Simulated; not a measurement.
# The substitutional impurity Lu_Zn in ZnCl2 (I-42d) at charge +1, part 2 of 2

Wanted: the geometry of Lu_Zn at charge +1 in ZnCl2 (I-42d), and the states that it brings. We take a cell of 72 host atoms with 1 Zn taken out and 1 Lu put in.

Plane-wave PAW DFT, PBEsol; relaxation and single points of a defect supercell at fixed charge in a uniform background.

So far: The starting structure; Geometry, PBEsol.

### 3. Levels and charges at this geometry

Level of this step: plane-wave PAW DFT, PBEsol; single point of a charged defect supercell on the structure relaxed with PBEsol.

This run also reports how far each state near the gap is spread.

The input, qp1.point/input.yaml:

```yaml
crystal:
  checkpoint: "../qp1.relax.run"
  host: checkpoint
total_charge: 1
basis:
  ecutwfc: 420
  xc_grid: 2
hamiltonian:
  xc: pbesol
kpoints:
  mp_grid: { grid: [1, 1, 1], shift: [0.25, 0.25, 0.25] }
scf:
  occupations: { method: fixed }
  max_iter: 100
output:
  forces: true
  eigenvalues: true
  charged_corrections:
    epsilon: [2.95, 2.95, 3.06]
    static_epsilon: [4.67, 4.67, 6.19]
    defect_position: [0.375, 0.625, 0.5]
  eigenstates: { localisation: true }
  populations: true
  band_densities: [{ bands: [v1, v1] }, { bands: [c1, c1] }]
  write_density: true
  write_potential: true
  volumetric_format: npy
checkpoint:
  read: "../qp1.relax.run"
  write: "../qp1.point.run"
  compress: false
  write_wavefunctions: false
  write_every: 100000
```

Command:

```sh
$ dft run input.yaml --threads 4 --pin off --max-ram 6594MiB --backend cpu --events-out ev --progress --plain --runs-dir out
```

Numbers of over 12 decimals in the logs are rounded to 6 here.

The program printed:

```text
[...]
crystal.checkpoint: the structure is that of <dir>, a `relax` run, at its step 5: its result, under pbesol at a charge of 1 e; 72 atoms read, 0 with a starting moment; crystal.structure_sha256 for this input is
Lu: projections on atomic orbitals take those of the free atom [Kr 4d10] 4f14 5s2 5p6 5d1 6s2, of charge +0.00 (hamiltonian.pseudopotentials.projection_atoms); the dataset's partial waves leave at most 5.1e-5 of an orbital's norm unspanned inside its sphere
[...]
Crystal: 72 atoms, lattice volume = 1867.271 Å³
Basis set: ecut = 420 eV, 36509 PW (Γ), exchange–correlation on 180×180×256 points (8 copies of the dense FFT grid, shifted against one another)
Bands: 390, of which v1, the nominal top of the filled ones, is band 318 counted from 1 (317 counted from 0)
Symmetry: 1 space group operations
[...]
k-points: 1
[...]
Stability of the state it starts from, as read at its close in the unpolarized treatment: not read negative (Ritz values of 1 − χ₀K, real part plus size of imaginary part, from 1.0 to 1.1, by its mixing steps under no symmetry)
[...]
SCF iter   1: F=—  HF=-141078.254364 eV  |F-HF|=—  |Δ(HF+E_count)|=         —  Δρ=6.59e-7  dr2=1.41e-8  ethr=7.01e-12  ⟨swp⟩=3.0  Hψ=961  notcnv=0
[...]
SCF iter   2: F=-141078.254364 eV  HF=-141078.254364 eV  |F-HF|=1.02e-8  |Δ(HF+E_count)|=   1.09e-8  Δρ=4.38e-7  dr2=7.51e-9  ethr=2.22e-12  ⟨swp⟩=7.0  Hψ=2269  notcnv=0
SCF 1 converged in 2 iterations: F = -141078.254364 eV  dr2 = 7.51e-9
[...]
SCF converged after 2 iterations
Free energy (F): -141078.254364 eV
[...]
Internal energy: -141078.254364 eV  (E = F + TS)
E sigma→0 (E₀):  -141078.254364 eV
Fermi energy:    1.228021 eV
[...]
--- Forces (eV/Å), atoms counted from 1 ---
  atom   1  Zn     0.00470401     0.01101276    -0.00345917
  atom   2  Zn     0.00130626    -0.00064357    -0.00129487
  [... 8 atoms left out ...]
  atom  11  Cl    -0.00402822    -0.00716478     0.00346560
  [... 13 atoms left out ...]
  atom  25  Lu    -0.00446368    -0.00411315    -0.00324934
  atom  26  Zn     0.01422573    -0.00414856     0.01371405
  atom  27  Cl     0.00729998     0.00428132    -0.00245167
  atom  28  Cl     0.00878546     0.00892254     0.00016875
  [... 1 atom left out ...]
  atom  30  Cl     0.00523594    -0.00809372    -0.00384962
  [... 19 atoms left out ...]
  atom  50  Zn     0.00560162     0.01275411    -0.01125220
  [... 11 atoms left out ...]
  atom  62  Zn    -0.00258901    -0.01495104    -0.00753013
  atom  63  Cl    -0.00622095     0.00566372    -0.00145849
  [... 4 atoms left out ...]
  atom  68  Zn    -0.00872732    -0.00039565     0.01111918
  [... 4 atoms left out ...]
  max |Σ_I F_I| component: 3.98e-6 eV/Å
[...]
F Makov-Payne    = n/a  (the rows are of the electrons' constant alone; dft place-levels tells what screens the charge)
[...]
--- Band table (eV) ---
[...]
--- Löwdin populations: 72 sites ---
  site symbol       q [e]
     0     Zn     10.6373
     1     Zn     10.6366
  [... 8 atoms left out ...]
    10     Cl      7.3306
  [... 13 atoms left out ...]
    24     Lu     24.0715
    25     Zn     10.6384
    26     Cl      7.5631
    27     Cl      7.3303
  [... 1 atom left out ...]
    29     Cl      7.3315
  [... 19 atoms left out ...]
    49     Zn     10.6376
  [... 11 atoms left out ...]
    61     Zn     10.6378
    62     Cl      7.3311
  [... 4 atoms left out ...]
    67     Zn     10.6384
  [... 4 atoms left out ...]
  spilling = 0.007645 (of n_electrons = 636.000000)
--- Band densities, each state counted as filled ---
  window                                       electrons  max residual (eV)  cut levels
  bands: [v1, v1]                               2.000000             1.9e-9           0
  bands: [c1, c1]                               2.000000             1.7e-4           0
```

It took 41 s on 4 threads of Arm Neoverse V2, shared host; peak memory 3.9 GiB; 2.6 min of CPU time.

States next to the filling edge at the first k-point, on the run's own zero (eigenstates.tsv). The participation number counts the atoms that a state is spread over, of 72; bands count from 0.

```tsv
spin	band	energy (eV)	occupation	participation	largest share on	share
both	312	1.076	2.00	37.1	Cl41	0.06
both	313	1.083	2.00	33.9	Cl23	0.07
both	314	1.100	2.00	35.2	Cl46	0.06
both	315	1.139	2.00	42.2	Cl65	0.05
both	316	1.145	2.00	39.8	Cl60	0.05
both	317	1.228	2.00	43.6	Cl34	0.05
both	318	5.749	0.00	23.8	Lu25	0.17
both	319	5.869	0.00	7.8	Lu25	0.34
both	320	6.074	0.00	8.4	Lu25	0.33
both	321	6.175	0.00	13.2	Lu25	0.25
both	322	6.275	0.00	44.9	Lu25	0.06
```

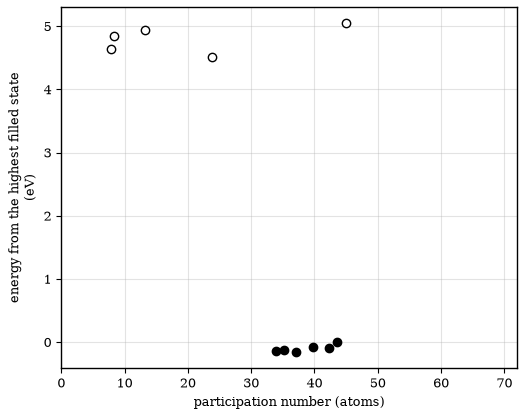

States next to the filling edge at the first k-point: energy against spread. Filled marks are occupied, open marks empty.

Under PBEsol at one point at (¼, ¼, ¼), the highest filled state is spread over 44 of 72 atoms, and the lowest empty one, 4.52 eV above it, is spread over 24 of 72 atoms.

Valence electrons by atom (Löwdin), nearest atoms first, with the excess over far atoms of the same element, which can also hold differences between inequivalent host sites (the log counts sites from 0):

```tsv
atom	distance from the centre (Å)	electrons	excess
Lu25	0.03	24.071	-
Cl11	2.43	7.331	-0.240
Cl28	2.44	7.330	-0.241
Cl30	2.47	7.331	-0.240
Cl63	2.47	7.331	-0.240
Zn26	3.96	10.638	0.001
Zn68	3.98	10.638	0.001
Zn62	4.00	10.638	0.000
```

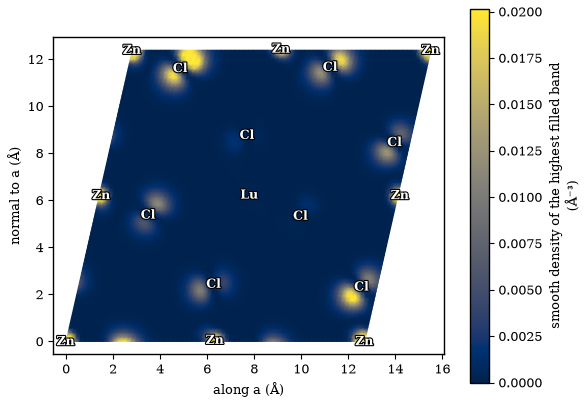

Smooth density of the highest filled band in the ab plane at fractional z = 0.500, through the centre, with atoms of Zn and Cl and Lu within 0.45 Å of it.

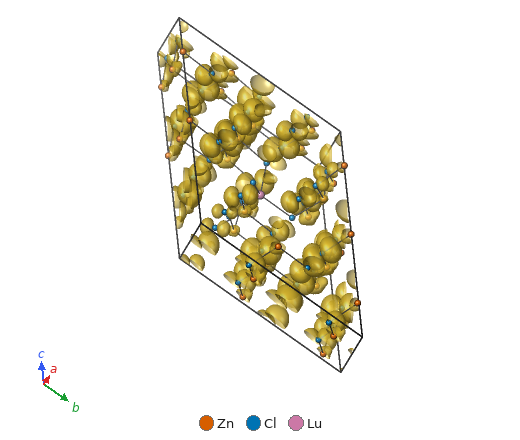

Surface of smooth density of the highest filled band = 0.0037 Å⁻³, which holds about 70 % of the integral of its size. Bonds to atoms that aren't drawn are left out.

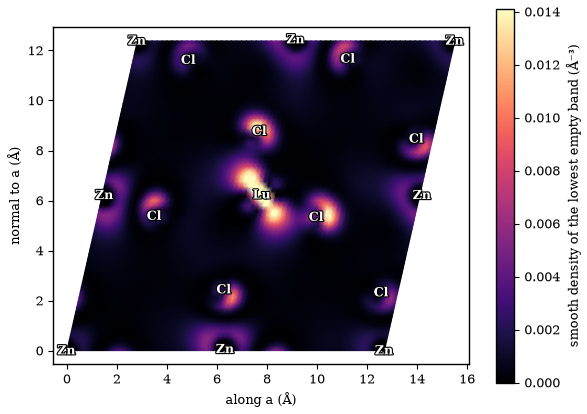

Smooth density of the lowest empty band in the ab plane at fractional z = 0.500, through the centre, with atoms of Zn and Cl and Lu within 0.45 Å of it.

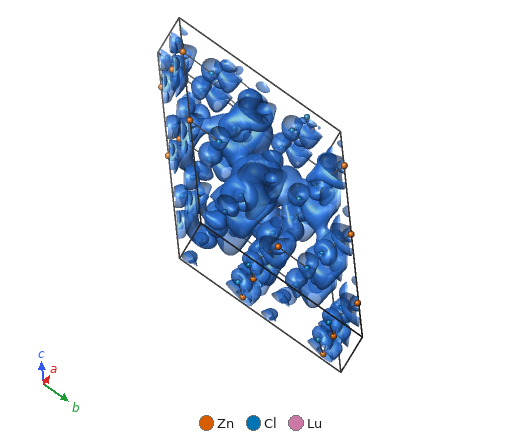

Surface of smooth density of the lowest empty band = 0.0012 Å⁻³, which holds about 70 % of the integral of its size. Bonds to atoms that aren't drawn are left out.

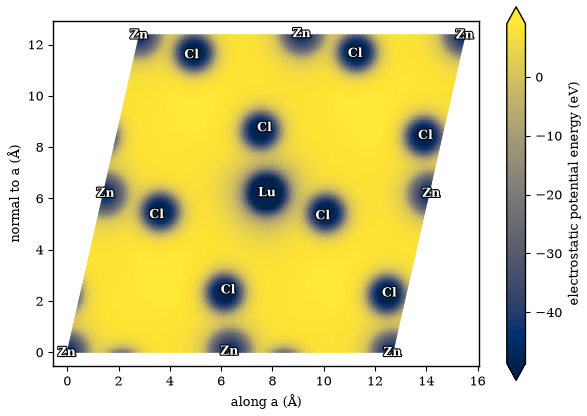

Electrostatic potential energy in the ab plane at fractional z = 0.500, through the centre, with atoms of Zn and Cl and Lu within 0.45 Å of it. With pseudopotentials it is smooth inside the atoms' cores, unlike the true potential.

### 4. A run that was set up wrongly

The same state is set up once more, with less care.

The input, qp1.try0/input.yaml:

```yaml
crystal:
  lattice:
    - [-5.59994507, 5.59994507, 9.92403999]
    - [5.59994507, -5.59994507, 9.92403999]
    - [8.3999176, 8.3999176, -14.88605998]
  atoms:
    - { symbol: Zn, position: [0.37529732, 0.11928347, 0.16489982] }
    - { symbol: Zn, position: [0.00016589, -0.00088078, -0.00098883] }
[... 8 atom lines left out ...]
    - { symbol: Cl, position: [0.17157786, 0.43864115, 0.32768737] }
    - { symbol: Cl, position: [0.32584708, 0.3213341, 0.51173384] }
[... 9 atom lines left out ...]
    - { symbol: Cl, position: [0.44332721, 0.67248351, 0.32750741] }
[... 2 atom lines left out ...]
    - { symbol: Lu, position: [0.37714324, 0.62674301, 0.50062473] }
    - { symbol: Zn, position: [-0.02314059, 0.4931729, 0.32137729] }
    - { symbol: Cl, position: [0.05388605, 0.5586919, 0.48815098] }
    - { symbol: Cl, position: [0.44682893, 0.67990225, 0.67284761] }
[... 1 atom line left out ...]
    - { symbol: Cl, position: [0.32424526, 0.8325043, 0.51251024] }
[... 19 atom lines left out ...]
    - { symbol: Zn, position: [0.50884145, 0.02783111, 0.68012375] }
[... 11 atom lines left out ...]
    - { symbol: Zn, position: [0.50815866, 0.48872092, 0.32095972] }
    - { symbol: Cl, position: [0.56489668, 0.55500625, 0.48862444] }
[... 4 atom lines left out ...]
    - { symbol: Zn, position: [0.51029221, 0.49441478, 0.67901623] }
[... 3 atom lines left out ...]
    - { symbol: Cl, position: [0.82436494, 0.81054067, 0.83888146] }
  host:
    repeats: [2, 2, 3]
    atoms:
      - { symbol: Zn, position: [0.75, 0.25, 0.5] }
      - { symbol: Zn, position: [0.0, 0.0, 0.0] }
      - { symbol: Cl, position: [0.1032849, 0.125, 0.4782849] }
      - { symbol: Cl, position: [0.875, 0.3532849, 0.9782849] }
      - { symbol: Cl, position: [0.375, 0.8967151, 0.0217151] }
      - { symbol: Cl, position: [0.6467151, 0.625, 0.5217151] }
total_charge: 1
basis:
  ecutwfc: 420
  xc_grid: 2
hamiltonian:
  xc: pbesol
  hubbard: { sites: [{ species: Cl, l: p, u_eff: -5.0 }] }
kpoints:
  mp_grid: { grid: [1, 1, 1], shift: [0.25, 0.25, 0.25] }
scf:
  occupations: { method: fixed }
  max_iter: 50
output:
  forces: true
  eigenvalues: true
  charged_corrections:
    epsilon: [2.95, 2.95, 3.06]
    static_epsilon: [4.67, 4.67, 6.19]
    defect_position: [0.375, 0.625, 0.5]
```

The program printed:

```text
[...]
Zn: projections on atomic orbitals take those of the free atom [Ar] 3d10 4s2, of charge +0.00 (hamiltonian.pseudopotentials.projection_atoms); the dataset's partial waves leave at most 6.8e-7 of an orbital's norm unspanned inside its sphere
Cl: projections on atomic orbitals take those of the free atom [Ne] 3s2 3p5, of charge +0.00 (hamiltonian.pseudopotentials.projection_atoms); the dataset's partial waves leave at most 2.1e-7 of an orbital's norm unspanned inside its sphere
[...]
Crystal: 72 atoms, lattice volume = 1867.271 Å³
Basis set: ecut = 420 eV, 36509 PW (Γ), exchange–correlation on 180×180×256 points (8 copies of the dense FFT grid, shifted against one another)
Bands: 390, of which v1, the nominal top of the filled ones, is band 318 counted from 1 (317 counted from 0)
Symmetry: 1 space group operations
[...]
k-points: 1
[...]
SCF iter   1: F=—  HF=-141192.608647 eV  |F-HF|=—  |Δ(HF+E_count)|=         —  Δρ=9.12e-2  dr2=2.98e2  ethr=3.10e-3  ⟨swp⟩=5.0  Hψ=1414  notcnv=0  defer=67
[...]
SCF iter  14: F=-141125.765398 eV  HF=-141125.765398 eV  |F-HF|=8.85e-8  |Δ(HF+E_count)|=   3.57e-7  Δρ=1.73e-6  dr2=7.90e-8  ethr=1.57e-11  ⟨swp⟩=20.0  Hψ=3380  notcnv=0
SCF 1 converged in 14 iterations: F = -141125.765398 eV  dr2 = 7.90e-8
[...]
SCF converged after 14 iterations
Free energy (F): -141125.765398 eV
[...]
Internal energy: -141125.765398 eV  (E = F + TS)
E sigma→0 (E₀):  -141125.765398 eV
Fermi energy:    3.150887 eV
[...]
--- Forces (eV/Å), atoms counted from 1 ---
  atom   1  Zn     0.02044141     0.01143269     0.00414978
  atom   2  Zn    -0.00327832    -0.00931481    -0.00151603
  [... 8 atoms left out ...]
  atom  11  Cl    -0.02436814     0.36405732     0.31822415
  [... 13 atoms left out ...]
  atom  25  Lu    -0.00780923    -0.00607494     0.00062738
  atom  26  Zn     0.06514082     0.00648953     0.00857756
  atom  27  Cl    -0.01241612     0.38632740     0.00653347
  atom  28  Cl     0.03011369    -0.36026359     0.31663120
  [... 1 atom left out ...]
  atom  30  Cl    -0.36970930    -0.02625632    -0.31972670
  [... 19 atoms left out ...]
  atom  50  Zn    -0.00496979     0.05432123     0.00308815
  [... 11 atoms left out ...]
  atom  62  Zn     0.01026943    -0.05928835     0.00354122
  atom  63  Cl     0.36993716     0.02584401    -0.31668966
  [... 4 atoms left out ...]
  atom  68  Zn    -0.06056492    -0.01027510     0.00530037
  [... 4 atoms left out ...]
  max |Σ_I F_I| component: 5.91e-6 eV/Å
[...]
--- Band table (eV) ---
[...]
Occupation matrices written to <dir>
```

The job ended after 94 s (4 threads; peak memory 4.1 GiB; 6.1 min of CPU time).

The run finished. A setting was moved off its sound value on purpose, so it serves as a test and not as the result.

The fault put into the input: an enormous or negative U.

What was changed: hamiltonian.hubbard = {"sites": [{"species": "Cl", "l": "p", "u_eff": -5.0}]}.

### 5. Another attempt

The same state is set up once more, with less care.

qp1.try2/input.yaml, as its differences from qp1.try0/input.yaml of step 4:

```diff
@@ -44,3 +44,2 @@
   xc: pbesol
-  hubbard: { sites: [{ species: Cl, l: p, u_eff: -5.0 }] }
 kpoints:
@@ -57 +56,3 @@
     defect_position: [0.375, 0.625, 0.5]
+magnetization:
+  spin_polarized: many
```

The program printed:

```text
Error: YAML parse error: error: line 107 column 19: invalid boolean (strict mode expects true/false)
   --> <input>:107:19
    |
105 |     defect_position: [0.375, 0.625, 0.5]
106 | magnetization:
107 |   spin_polarized: many
    |                   ^ invalid boolean (strict mode expects true/false)
```

It took 0.01 s on 4 threads; peak memory 0.17 GiB.

The program refused the input before any cycle.

The program's message: “Error: YAML parse error: error: line 107 column 19: invalid boolean (strict mode expects true/false)”

The fault put into the input: a value of the wrong type.

What was changed: magnetization.spin_polarized = "many".

From the caveats of place-levels on the PBEsol run of this state at one point at (¼, ¼, ¼), each cut to its opening words:

- charge +1: how wide its charge is, is not read beside other atoms or cores, and a band state would take no correction
- charge +1: its displacements don't fall off away from the defect: farther atoms stand 0.031 Å off the host's places

### 6. Outcome

| Quantity | Value |
| --- | --- |
| charge | +1 |
| total moment | none, the run has no spin polarisation |
| energy gained in the first finished relaxation of this state as set up | 1.56 eV, from the randomly displaced start |
| largest displacement from the ideal sites | 0.27 Å |
| neighbours of Lu25 | Cl 2.45, Cl 2.45, Cl 2.45, Cl 2.45, Zn 3.99, Zn 3.99, Zn 3.99, Zn 3.99 Å |
| correction by place-levels, image charge and alignment (PBEsol) | 0.47 eV |
| move of Lu25 off its site | 0.03 Å |
| highest filled state at the first k-point | spread over 44 of 72 atoms |
| lowest empty state at the first k-point | 4.52 eV above it, spread over 24 of 72 atoms |

**Reading.** At charge +1 the cell relaxes by 1.56 eV from its start (a figure that depends in part on that start) in its first finished relaxation; after the last one (PBEsol) atoms stand up to 0.27 Å from the ideal sites; at the first k-point the highest filled state is spread over 44 of 72 atoms and the lowest empty one lies 4.52 eV above it. place-levels (PBEsol) holds charge +1 at 0 μB, and puts (+1/0) at 3.74 eV above the valence top, with a gap of 4.07 eV. The energy fell by 1.558 eV from the randomly displaced start; against the sites as typed, Zn50 ends farthest off, by 0.27 Å. Keep in mind: one k-point off the zone centre stands for the whole zone; PBEsol makes the gap too small and tends to spread out bound carriers; spin–orbit coupling, which can matter with heavy atoms, is left out.

[Logs are printed without paths, hosts, clocks, repeated set-up lines and the standing remarks that a program may print on its own settings, such as how far it seeks lower states.]

[Hosts, paths, dates, database ids (printed as entryN), source tags and the programs' standing remarks are cut or masked in the printed files.]

[A defect's name tells the site on which it was built; relaxed atoms can leave that site.]

[For some hosts the program warned that the k-mesh of the response run may be too coarse for force constants and the static dielectric constant; such warnings are not shown here.]
